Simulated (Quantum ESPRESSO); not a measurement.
# Angle-resolved view of the (100) face of wurtzite CdS (12-atom slab), part 4 of 5

Wanted: the bands by layer, the work function or ionisation potential, and valence spectra of the (100) face of wurtzite CdS (12-atom slab). Spin–orbit coupling is left out of the bands unless a step names it.

Quantum ESPRESSO 7.5; DFT, PBEsol, plane waves, ultrasoft GBRV pseudopotentials, scalar-relativistic.

So far, gap on the k-mesh (eV): step 3 (self-consistent run) 1.39.

**5. Projected DOS and spectra (continued)**

Window up to 6.2 eV. Shell moments, by row:

```
element  shell  occupied states an atom  centre of occupied part (eV)  rms width of occupied part (eV)  centre up to the window's top (eV)  rms width up to the window's top (eV)
     Cd     4d                    9.949                        -7.319                            1.169                               -7.29                                  1.305
     Cd     5s                   0.7373                        -4.744                            3.164                              0.3824                                  4.841
     Cd     5p                     1.15                        -4.936                            4.433                              0.7021                                  5.589
      S     3s                    1.611                        -11.07                            2.432                              -9.036                                  5.628
      S     3p                    4.518                        -2.274                            1.843                              -1.308                                  2.916
```

The spectra weight each projected shell by its atomic cross section (Dirac–Hartree–Slater) and angular factor, for linear light with the analyser at 0° from the polarisation. Broadening, on top of any smearing of the DOS itself: a Gaussian of 0.15 eV and a Lorentzian of 0.05 eV plus 0.03 times the binding energy (full widths). Each atom is damped by exp[−depth/(λ cos θ)], θ = 0° from the normal, λ from the universal curve. Curves are cut 10 eV under the photon energy, above any shell that the free atom's threshold puts out of reach, or at the lower edge of the window: 10.6 eV at 21.2 eV, 12.8 eV at 60 eV, 12.8 eV at 1486.7 eV, 12.8 eV at 5950 eV and 12.8 eV at 9251.7 eV. Dipole terms alone, which is rough above 3 keV; no background, satellites or final-state effects.

Share of each shell in the spectrum's area (%), by photon energy:

```
shell  21.2 eV  60 eV  1486.7 eV  5950 eV  9251.7 eV
Cd 4d     36.7   93.7       87.9     71.1       58.4
Cd 5s      0.0    0.1        1.2      6.8       12.3
Cd 5p      1.7    0.0        0.6      1.8        2.4
 S 3s      0.0    2.1        6.7     18.2       25.1
 S 3p     61.6    4.0        3.7      2.1        1.7
```

**6. Bands by layer**

The bands are solved at chosen points on the fixed potential, and their plane-wave coefficients give each state's share by layer.

bands.in

```
&control
  calculation = 'bands'
  prefix = 'pes'
  outdir = './tmp'
  pseudo_dir = './pp'
  verbosity = 'high'
/
&system
  ibrav = 0
  nat = 12
  ntyp = 2
  ecutwfc = 40.0
  ecutrho = 200.0
  occupations = 'smearing'
  nbnd = 72
  smearing = 'fd'
  degauss = 0.00147
/
&electrons
  conv_thr = 7.2e-08
  mixing_beta = 0.3
  electron_maxstep = 120
  mixing_mode = 'local-TF'
  diago_full_acc = .true.
/
ATOMIC_SPECIES
Cd 112.4140 cd_pbesol_v1.uspp.F.UPF
S 32.0600 s_pbesol_v1.4.uspp.F.UPF
CELL_PARAMETERS angstrom
 4.149999760 0.000000000 0.000000000
 0.000000000 6.736997560 0.000000000
 0.000000000 0.000000000 21.386011160
ATOMIC_POSITIONS crystal
Cd 1.000000000 0.457187070 0.669161610
S 1.000000000 0.116426630 0.702564860
Cd 0.500000000 0.021216480 0.644237420
S 0.500000000 0.635052470 0.639350980
Cd 0.500000000 0.500000000 0.528009000
S 0.500000000 0.125000000 0.528009000
Cd 1.000000000 0.000000000 0.471991000
S 1.000000000 0.625000000 0.471991000
Cd 1.000000000 0.521216480 0.355762580
S 1.000000000 0.135052470 0.360649020
Cd 0.500000000 -0.042812930 0.330838390
S 0.500000000 0.616426630 0.297435140
K_POINTS crystal
36
 0.50000000 0.00000000 0.00000000 1
 0.45833333 0.00000000 0.00000000 1
 0.41666667 0.00000000 0.00000000 1
 0.37500000 0.00000000 0.00000000 1
 0.33333333 0.00000000 0.00000000 1
 0.29166667 0.00000000 0.00000000 1
 ! [... 28 more points ...]
 0.50000000 0.16666667 0.00000000 1
 0.50000000 0.08333333 0.00000000 1
```

The run is started by

```bash
> OMP_NUM_THREADS=1 mpirun -n 4 pw.x -nk 4 -in bands.in > bands.out
```

Output:

```text
[banner, memory and clock lines left out]
Program PWSCF v.7.5 starts

          URL

     Atomic positions and unit cell read from directory:
     ./tmp/pes.save/

     Message from routine setup:
     using ibrav=0 with symmetry is DISCOURAGED, use correct ibrav instead

     G-vector sticks info

     bravais-lattice index     =            0
     lattice parameter (alat)  =       7.8424  a.u.
     unit-cell volume          =    4034.9750 (a.u.)^3
     number of atoms/cell      =           12
     number of atomic types    =            2
     number of electrons       =       108.00
     number of Kohn-Sham states=           72
     kinetic-energy cutoff     =      40.0000  Ry
     charge density cutoff     =     200.0000  Ry
     Exchange-correlation= SLA  PW   PSX  PSC
                           (   1   4  10   8   0   0   0)

     celldm(1)=   7.842363  celldm(2)=   0.000000  celldm(3)=   0.000000
     celldm(4)=   0.000000  celldm(5)=   0.000000  celldm(6)=   0.000000

     crystal axes: (cart. coord. in units of alat)
               a(1) = (   1.000000   0.000000   0.000000 )
               a(2) = (   0.000000   1.623373   0.000000 )
               a(3) = (   0.000000   0.000000   5.153256 )

     reciprocal axes: (cart. coord. in units 2 pi/alat)
               b(1) = (  1.000000  0.000000  0.000000 )
               b(2) = (  0.000000  0.616001  0.000000 )
               b(3) = (  0.000000  0.000000  0.194052 )

     PseudoPot. # 1 for Cd read from file:
     ./pp/cd_pbesol_v1.uspp.F.UPF
     Pseudo is Ultrasoft + core correction, Zval = 12.0
     Generated by new atomic code, or converted to UPF format
     Using radial grid of  889 points,  6 beta functions with:
                l(1) =   0
                l(2) =   0
                l(3) =   1
                l(4) =   1
                l(5) =   2
                l(6) =   2
     Q(r) pseudized with  6 coefficients,  rinner =    1.000   1.000   1.000
                                                       1.000   1.000

     PseudoPot. # 2 for S  read from file:
     ./pp/s_pbesol_v1.4.uspp.F.UPF
     Pseudo is Ultrasoft + core correction, Zval =  6.0
     Generated by new atomic code, or converted to UPF format
     Using radial grid of  907 points,  6 beta functions with:
                l(1) =   0
                l(2) =   0
                l(3) =   1
                l(4) =   1
                l(5) =   2
                l(6) =   2
     Q(r) pseudized with  8 coefficients,  rinner =    1.300   1.300   1.300
                                                       1.300   1.300

     atomic species   valence    mass     pseudopotential
     Cd               12.00   112.41400     Cd( 1.00)
     S                 6.00    32.06000     S ( 1.00)

      4 Sym. Ops. (no inversion) found ( 2 have fractional translation)

                                    s                        frac. trans.

      isym =  1     identity

 cryst.   s( 1) = (     1          0          0      )
                  (     0          1          0      )
                  (     0          0          1      )

 cart.    s( 1) = (  1.0000000  0.0000000  0.0000000 )
                  (  0.0000000  1.0000000  0.0000000 )
                  (  0.0000000  0.0000000  1.0000000 )

      isym =  2     180 deg rotation - cart. axis [0,1,0]

 cryst.   s( 2) = (    -1          0          0      )    f =(  0.5000000 )
                  (     0          1          0      )       (  0.5000000 )
                  (     0          0         -1      )       (  0.0000000 )

 cart.    s( 2) = ( -1.0000000  0.0000000  0.0000000 )    f =(  0.5000000 )
                  (  0.0000000  1.0000000  0.0000000 )       (  0.8116865 )
                  (  0.0000000  0.0000000 -1.0000000 )       (  0.0000000 )

      isym =  3     inv. 180 deg rotation - cart. axis [0,0,1]

 cryst.   s( 3) = (     1          0          0      )    f =(  0.5000000 )
                  (     0          1          0      )       (  0.5000000 )
                  (     0          0         -1      )       (  0.0000000 )

 cart.    s( 3) = (  1.0000000  0.0000000  0.0000000 )    f =(  0.5000000 )
                  (  0.0000000  1.0000000  0.0000000 )       (  0.8116865 )
                  (  0.0000000  0.0000000 -1.0000000 )       (  0.0000000 )

      isym =  4     inv. 180 deg rotation - cart. axis [1,0,0]

 cryst.   s( 4) = (    -1          0          0      )
                  (     0          1          0      )
                  (     0          0          1      )

 cart.    s( 4) = ( -1.0000000  0.0000000  0.0000000 )
                  (  0.0000000  1.0000000  0.0000000 )
                  (  0.0000000  0.0000000  1.0000000 )

   Cartesian axes

     site n.     atom                  positions (alat units)
         1        Cd     tau(   1) = (   1.0000000   0.7421851   3.4483611  )
         2        S      tau(   2) = (   1.0000000   0.1890038   3.6204966  )
         3        Cd     tau(   3) = (   0.5000000   0.0344423   3.3199203  )
         4        S      tau(   4) = (   0.5000000   1.0309270   3.2947393  )
         5        Cd     tau(   5) = (   0.5000000   0.8116865   2.7209655  )
         6        S      tau(   6) = (   0.5000000   0.2029216   2.7209655  )
         7        Cd     tau(   7) = (   1.0000000   0.0000000   2.4322905  )
         8        S      tau(   8) = (   1.0000000   1.0146081   2.4322905  )
[...]
4        S      tau(   4) = (  0.5000000  0.6350525  0.6393510  )
         5        Cd     tau(   5) = (  0.5000000  0.5000000  0.5280090  )
         6        S      tau(   6) = (  0.5000000  0.1250000  0.5280090  )
         7        Cd     tau(   7) = (  1.0000000  0.0000000  0.4719910  )
         8        S      tau(   8) = (  1.0000000  0.6250000  0.4719910  )
         9        Cd     tau(   9) = (  1.0000000  0.5212165  0.3557626  )
        10        S      tau(  10) = (  1.0000000  0.1350525  0.3606490  )
        11        Cd     tau(  11) = (  0.5000000 -0.0428129  0.3308384  )
        12        S      tau(  12) = (  0.5000000  0.6164266  0.2974351  )

     number of k points=    36  Fermi-Dirac smearing, width (Ry)=  0.0015
                       cart. coord. in units 2pi/alat
        k(    1) = (   0.5000000   0.0000000   0.0000000), wk =   0.0555556
        k(    2) = (   0.4583333   0.0000000   0.0000000), wk =   0.0555556
        k(    3) = (   0.4166667   0.0000000   0.0000000), wk =   0.0555556
        k(    4) = (   0.3750000   0.0000000   0.0000000), wk =   0.0555556
        k(    5) = (   0.3333333   0.0000000   0.0000000), wk =   0.0555556
        k(    6) = (   0.2916667   0.0000000   0.0000000), wk =   0.0555556
        k(    7) = (   0.2500000   0.0000000   0.0000000), wk =   0.0555556
        k(    8) = (   0.2083333   0.0000000   0.0000000), wk =   0.0555556
        k(    9) = (   0.1666667   0.0000000   0.0000000), wk =   0.0555556
        k(   10) = (   0.1250000   0.0000000   0.0000000), wk =   0.0555556
[...]
cryst. coord.
[...]
k(   32) = (   0.5000000   0.4166667   0.0000000), wk =   0.0555556
        k(   33) = (   0.5000000   0.3333333   0.0000000), wk =   0.0555556
        k(   34) = (   0.5000000   0.2500000   0.0000000), wk =   0.0555556
        k(   35) = (   0.5000000   0.1666667   0.0000000), wk =   0.0555556
        k(   36) = (   0.5000000   0.0833333   0.0000000), wk =   0.0555556

     Dense  grid:   192811 G-vectors     FFT dimensions: (  36,  60, 192)

     Smooth grid:   137855 G-vectors     FFT dimensions: (  32,  54, 180)

     Dynamical RAM for                 wfc:      18.94 MB

     Dynamical RAM for     wfc (w. buffer):      18.94 MB

     Dynamical RAM for           str. fact:       5.88 MB

     Dynamical RAM for           local pot:       0.00 MB

     Dynamical RAM for          nlocal pot:      56.81 MB

     Dynamical RAM for                qrad:       2.27 MB

     Dynamical RAM for          rho,v,vnew:      18.32 MB

     Dynamical RAM for           G-vectors:      12.08 MB

     Dynamical RAM for          h,s,v(r/c):       0.95 MB

     Dynamical RAM for          <psi|beta>:       0.24 MB

     Dynamical RAM for                 psi:      37.88 MB

     Dynamical RAM for                hpsi:      37.88 MB

     Dynamical RAM for                spsi:      37.88 MB

     Dynamical RAM for      wfcinit/wfcrot:      38.00 MB

     Dynamical RAM for           addusdens:     143.42 MB

     Check: negative core charge=   -0.000001

     The potential is recalculated from file :
     ./tmp/pes.save/charge-density

     negative rho (up, down):  1.239E-01 0.000E+00
     Starting wfcs are   78 randomized atomic wfcs

     Band Structure Calculation
     Davidson diagonalization with overlap

     Computing kpt #:     1  of     9 on this pool

     Computing kpt #:     2  of     9 on this pool
     c_bands:  1 eigenvalues not converged

     Computing kpt #:     3  of     9 on this pool

     Computing kpt #:     4  of     9 on this pool

     Computing kpt #:     5  of     9 on this pool

     Computing kpt #:     6  of     9 on this pool

     Computing kpt #:     7  of     9 on this pool

     Computing kpt #:     8  of     9 on this pool

     Computing kpt #:     9  of     9 on this pool

     ethr =  6.67E-11,  avg # of iterations = 96.5

     End of band structure calculation

          k = 0.5000 0.0000 0.0000 ( 17296 PWs)   bands (ev):

   -12.3309 -12.3309 -12.0301 -12.0301 -11.6557 -11.6557  -7.9427  -7.9427
    -7.9243  -7.9243  -7.8381  -7.8381  -7.8074  -7.8074  -7.7826  -7.7826
    -7.7228  -7.7228  -7.6564  -7.6564  -7.5841  -7.5841  -7.5173  -7.5173
    -7.4279  -7.4279  -7.3453  -7.3453  -7.3129  -7.3129  -7.1662  -7.1662
    -6.9612  -6.9612  -6.8525  -6.8525  -4.2817  -4.2817  -4.0924  -4.0924
    -3.4824  -3.4824  -2.9913  -2.9913  -2.4225  -2.4225  -1.9153  -1.9153
    -1.6947  -1.6947  -1.3138  -1.3138  -1.0237  -1.0237   3.2935   3.2935
     3.6545   3.6545   3.8695   3.8695   4.2526   4.2526   5.6234   5.6234
     5.7535   5.7535   6.3823   6.3823   6.5700   6.5700   7.4069   7.4069

          k = 0.4583 0.0000 0.0000 ( 17288 PWs)   bands (ev):

   -12.3409 -12.3293 -12.0453 -12.0186 -11.6572 -11.6571  -7.9540  -7.9480
[...]
k = 0.4167 0.0000 0.0000 ( 17296 PWs)   bands (ev):

[...]
k = 0.3750 0.0000 0.0000 ( 17254 PWs)   bands (ev):

[...]
k = 0.3333 0.0000 0.0000 ( 17248 PWs)   bands (ev):

[...]
k = 0.2917 0.0000 0.0000 ( 17244 PWs)   bands (ev):

[...]
k = 0.2500 0.0000 0.0000 ( 17218 PWs)   bands (ev):

[...]
k = 0.2083 0.0000 0.0000 ( 17208 PWs)   bands (ev):

[...]
k = 0.1667 0.0000 0.0000 ( 17206 PWs)   bands (ev):

[...]
k = 0.1250 0.0000 0.0000 ( 17210 PWs)   bands (ev):

[...]
k = 0.5000 0.2567 0.0000 ( 17254 PWs)   bands (ev):

[...]
k = 0.5000 0.2053 0.0000 ( 17238 PWs)   bands (ev):

[...]
k = 0.5000 0.1540 0.0000 ( 17244 PWs)   bands (ev):

[...]
k = 0.5000 0.1027 0.0000 ( 17272 PWs)   bands (ev):

[...]
k = 0.5000 0.0513 0.0000 ( 17298 PWs)   bands (ev):

[...]
-6.9647  -6.9647  -6.8574  -6.8574  -4.3064  -4.3064  -4.0997  -4.0997
    -3.5450  -3.5450  -2.9003  -2.9003  -2.4064  -2.4064  -1.8914  -1.8914
    -1.6526  -1.6526  -1.3318  -1.3318  -1.0307  -1.0307   3.2170   3.2170
     3.6805   3.6805   3.8651   3.8651   4.3144   4.3144   5.5650   5.5650
     5.7051   5.7051   6.4054   6.4054   6.5709   6.5709   7.3466   7.3466

     XML data file, pseudopotentials, collected wavefunctions

                                        0.00s GPU  (     872 calls)
```

The job ended after 11 min (4 MPI ranks of Arm Neoverse V1, shared host).

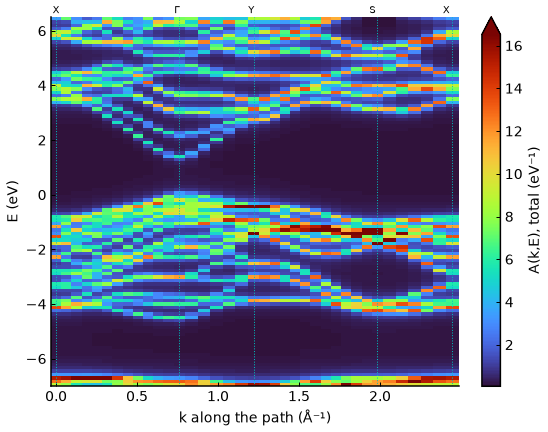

A(k,E), total over k along the path and E. Zero: valence-band maximum.

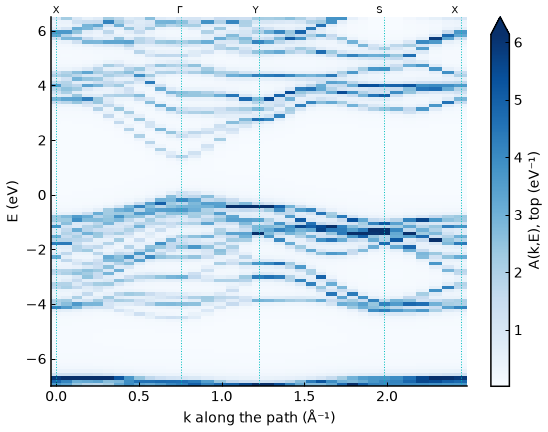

A(k,E), top over k along the path and E. Zero: valence-band maximum.

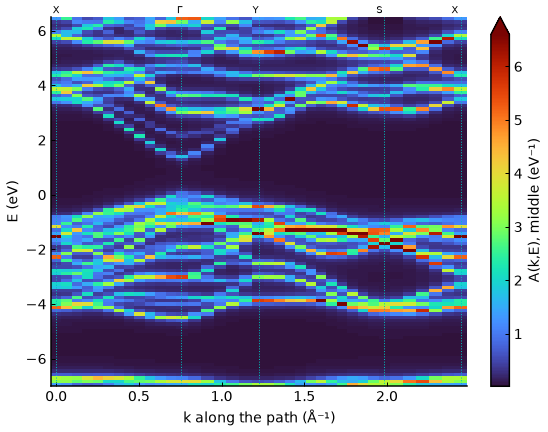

A(k,E), middle over k along the path and E. Zero: valence-band maximum.

(Part 4 of 5 ends here.)

[Logs are printed without paths, hosts, clocks, repeated set-up lines and the standing remarks that a program may print on its own settings, such as how far it seeks lower states.]

[Hosts, paths, dates, database ids (printed as entryN), source tags and the programs' standing remarks are cut or masked in the printed files.]

[Maps of the electrostatic potential energy from the unnamed code leave out the sawtooth potential of an applied field or a dipole correction, so their vacuum need not be flat; work functions include it.]
